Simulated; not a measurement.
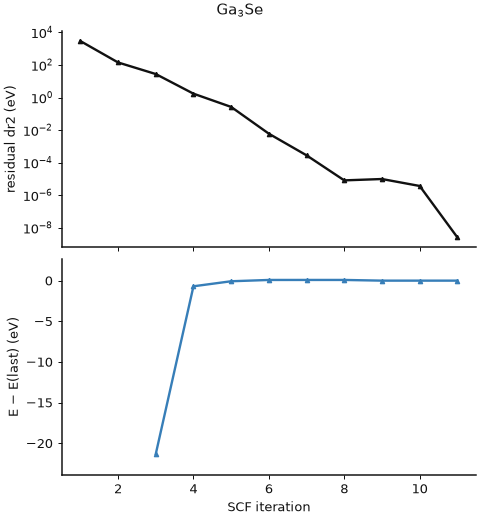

The plot shows the SCF iterations of a calculation: density residual dr2, Harris–Foulkes energy less its last value. The starting density is a sum of atomic densities corrected by a trained network. The first two energies lie far off the scale and aren't drawn.

Ga₃Se (4 atoms in the cell), run with an electronic-structure code.

```
crystal:
  lattice:
    - [4.408426278, 0.0, 0.0]
    - [0.0, 4.408426278, 0.0]
    - [0.0, 0.0, 4.408426278]
  atoms:
    - { symbol: Ga, position: [0.0, 0.5, 0.5] }
    - { symbol: Ga, position: [0.5, 0.0, 0.5] }
    - { symbol: Ga, position: [0.5, 0.5, 0.0] }
    - { symbol: Se, position: [0.0, 0.0, 0.0] }
basis:
  ecutwfc: "50 eV"
kpoints:
  mp_grid: { grid: [10, 10, 10] }
hamiltonian:
  xc: pbe
scf:
  occupations: { method: gaussian, width: 0.1 }
  max_iter: 100
output:
  forces: true
  eigenvalues: true
  stress: true
```

Command:
```bash
dft run input.yaml --threads 1 --pin off --max-ram 2560MiB --backend cpu --events-out ev --progress --plain --runs-dir out
```

> Did the calculation converge?

The run converged; it took 11 iterations. The residual falls almost steadily, with no more than small rises or pauses.

> Read the residual at the first and at the last step drawn.

It starts near 3 × 10³ and ends near 3 × 10⁻⁹ eV.

> Is anything amiss with this input?

The input holds a fault (a cutoff far too low). The SCF closed all the same, which doesn't make the results meaningful for the real system.
